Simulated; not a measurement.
# FeNiP: a trial structure relaxed

Aim: relax FeNiP from this start, structure listed in a database for this formula (P-62m, No. 189), and see where it ends.

Method: DFT PBEsol, scalar-relativistic, plane waves, PAW.

## 1. The system as given

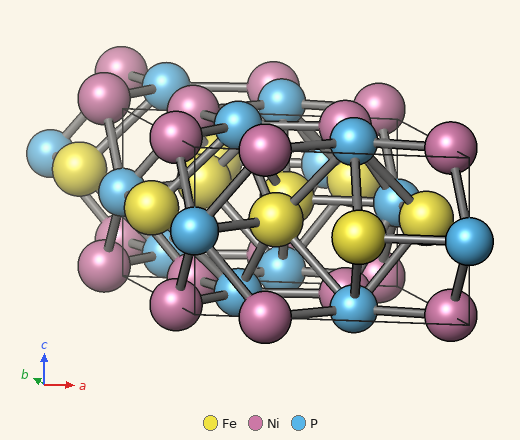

Start, viewed slightly off an axis; iron yellow, nickel pink, phosphorus blue. 1×2×1 cells are drawn. Atoms on the faces are drawn again on the opposite ones.

Coordinates:

```cif
data_structure
_symmetry_space_group_name_H-M 'P-62m'
_symmetry_Int_Tables_number 189
_cell_length_a 5.7664
_cell_length_b 5.7664
_cell_length_c 3.4181
_cell_angle_alpha 90.000
_cell_angle_beta 90.000
_cell_angle_gamma 120.000
_cell_volume 98.43
loop_
_atom_site_label
_atom_site_type_symbol
_atom_site_symmetry_multiplicity
_atom_site_Wyckoff_symbol
_atom_site_fract_x
_atom_site_fract_y
_atom_site_fract_z
_atom_site_occupancy
Fe1 Fe 3 g 0.40137 0.40137 0.50000 1
Ni1 Ni 3 f 0.74294 0.74294 0.00000 1
P1 P 2 c 0.66667 0.33333 0.00000 1
P2 P 1 b 0.00000 0.00000 0.50000 1
```

## 2. Quick check of gap, pressure and forces

File input.yaml:

```yaml
crystal:
  lattice:
    - [5.7663861022, 0.0, 0.0]
    - [-2.8831930511, 4.9938368525, 0.0]
    - [0.0, 0.0, 3.418063]
  atoms:
    - { symbol: Fe, position: [0.401368, 0.401368, 0.5], spin: 4.0 }
    - { symbol: Fe, position: [0.598632, 0.0, 0.5], spin: 4.0 }
    - { symbol: Fe, position: [0.0, 0.598632, 0.5], spin: 4.0 }
    - { symbol: Ni, position: [0.742936, 0.742936, 0.0], spin: 2.0 }
    - { symbol: Ni, position: [0.257064, 0.0, 0.0], spin: 2.0 }
    - { symbol: Ni, position: [0.0, 0.257064, 0.0], spin: 2.0 }
    - { symbol: P, position: [0.66666667, 0.33333333, 0.0] }
    - { symbol: P, position: [0.33333333, 0.66666667, 0.0] }
    - { symbol: P, position: [0.0, 0.0, 0.5] }
basis:
  ecutwfc: 420
kpoints:
  mp_grid: { grid: [6, 6, 6] }
hamiltonian:
  xc: pbesol
scf:
  occupations: { method: gaussian, width: 0.1 }
  lower_state_search: "off"
output:
  forces: true
  stress: true
  eigenvalues: true
  populations: true
magnetization:
  spin_polarized: true
```

Started as:

```console
$ dft run input.yaml --threads 1 --pin off --max-ram 2560MiB --backend cpu --events-out ev --progress --plain --runs-dir out
```

What it wrote (excerpt; [...] marks lines left out):

```text
[...]
SCF converged after 15 iterations
Magnetization: 3.7040 μB (60.3520 up, 56.6480 down)
Absolute magnetization: 4.7036 μB (∫|ρ↑−ρ↓|, with the PAW one-centre terms)
Spin contamination: 0.2004 ħ² per cell (⟨S²⟩ above its minimum at these occupations)
[...]
Free energy (F): -32986.677666 eV
[...]
E sigma→0 (E₀):  -32986.662589 eV
Entropy (-TS):   -0.030153 eV (-3.350 meV/atom)
Fermi energy:    17.941178 eV
[...]
--- Forces (eV/Å), atoms counted from 1 ---
  atom   1  Fe    -0.04825357    -0.08357764     0.00000000
  atom   2  Fe     0.09650715     0.00000000    -0.00000000
  atom   3  Fe    -0.04825357     0.08357764     0.00000000
[...]
  atom   8  P     -0.00000000     0.00000000     0.00000000
[...]
--- Stress (GPa, compression-positive) ---
       -8.053522       0.000000       0.000000
        0.000000      -8.053522       0.000000
        0.000000       0.000000      -8.169494
  P = ⅓ Tr σ = -8.0922 GPa (-80.922 kbar)
--- Band table (eV; the first three rows and the last of 56) ---
[...]
--- Löwdin populations: 9 sites ---
  site symbol       q [e]    m [muB]
     0     Fe     15.6858     1.3849
     1     Fe     15.6858     1.3849
     2     Fe     15.6858     1.3849
     3     Ni     17.5556    -0.0621
     4     Ni     17.5556    -0.0621
     5     Ni     17.5556    -0.0621
     6      P      5.2004    -0.0447
     7      P      5.2004    -0.0447
     8      P      5.1986    -0.0680
  spilling = 0.014327 (of n_electrons = 117.000000)
```

It took 21 s on 1 thread of AMD EPYC 9R45 (Zen 5), shared host; peak memory 0.64 GiB.

By site:

```csv
atom,moment in the atom's sphere (μB),Löwdin electrons
Fe1,1.35,15.69
Fe2,1.35,15.69
Fe3,1.35,15.69
Ni4,-0.07,17.56
Ni5,-0.07,17.56
Ni6,-0.07,17.56
P7,-0.03,5.20
P8,-0.03,5.20
P9,-0.05,5.20
```

The Löwdin counts miss 1.68 of the 117 electrons, which the atomic orbitals do not span, so they are no charges.

From the probe: pressure -8.1 GPa, largest force 0.10 eV/Å, gap on this mesh none (metal). With stress or forces this large, a rough relaxation on a coarse mesh goes ahead of the careful one.

(Part 1 of 4 ends here.)
